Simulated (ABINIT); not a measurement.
# Phonons of Ag with PBEsol and PBE

Silver (Ag) in the cubic space group Fm3̄m. Each set was computed in ABINIT at the lattice constants that its functional gives at zero pressure. Both runs share their settings: phonons by linear response on a 4 × 4 × 4 mesh of wavevectors (a plane-wave cutoff of 1007 eV and 12 × 12 × 12 k-points).

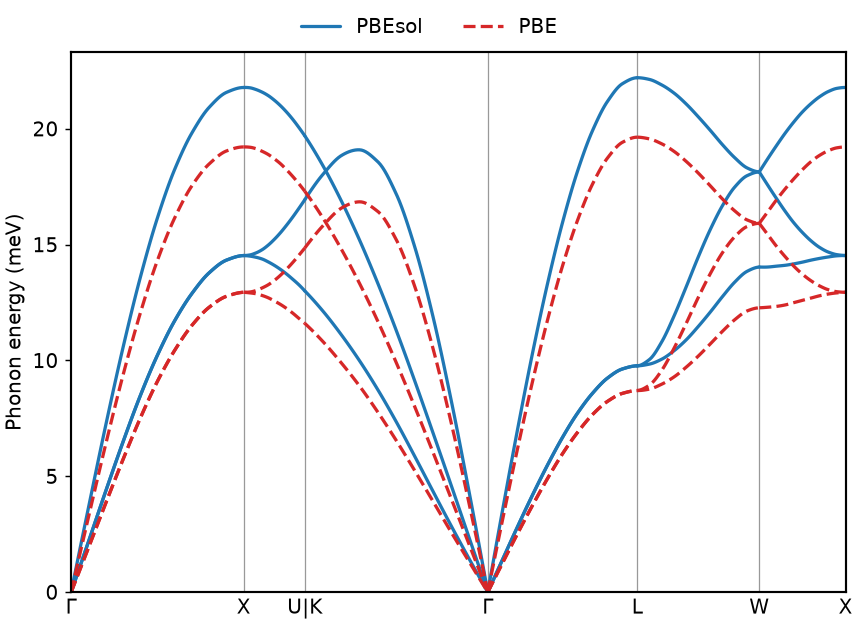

| functional | lattice constants | highest frequency on the path |
| --- | --- | --- |
| PBEsol | a = 4.055 Å | 22.2 meV |
| PBE | a = 4.150 Å | 19.6 meV |

The larger the cell, the lower the top of the spectrum: from PBEsol to PBE the volume grows by 7.1 % and the highest frequency falls by 11.6 %. At X the lowest branch lies at 14.5 meV (PBEsol) and 12.9 meV (PBE).

Wall times in the study that this comes from, which may hold more runs than are used here (ABINIT, Ag, 1 atom, k-mesh 12×12×12, cutoff 37 Ha), on shared hosts:

| run | level | q-mesh | hardware | wall time |
| --- | --- | --- | --- | --- |
| single point | PBEsol | – | 8 MPI ranks of AMD EPYC 7B13 (Zen 3) | 6.9 s |
| phonons by linear response | PBEsol | 4×4×4 | 8 MPI ranks of AMD EPYC 7B13 (Zen 3) | 21 min |
| phonon dispersion | PBEsol | 4×4×4 | 1 thread of AMD EPYC 7B13 (Zen 3) | 0.7 s |
| single point | PBE | – | 8 MPI ranks of Intel Xeon Platinum 8581C at 2.10GHz (Emerald Rapids) | 6.8 s |
| phonons by linear response | PBE | 4×4×4 | 8 MPI ranks of Intel Xeon Platinum 8581C at 2.10GHz (Emerald Rapids) | 19 min |
| phonon dispersion | PBE | 4×4×4 | 1 thread of Intel Xeon Platinum 8581C at 2.10GHz (Emerald Rapids) | 0.64 s |

Each time is that of one step. Some steps read the files of earlier runs, which need not all be listed here.
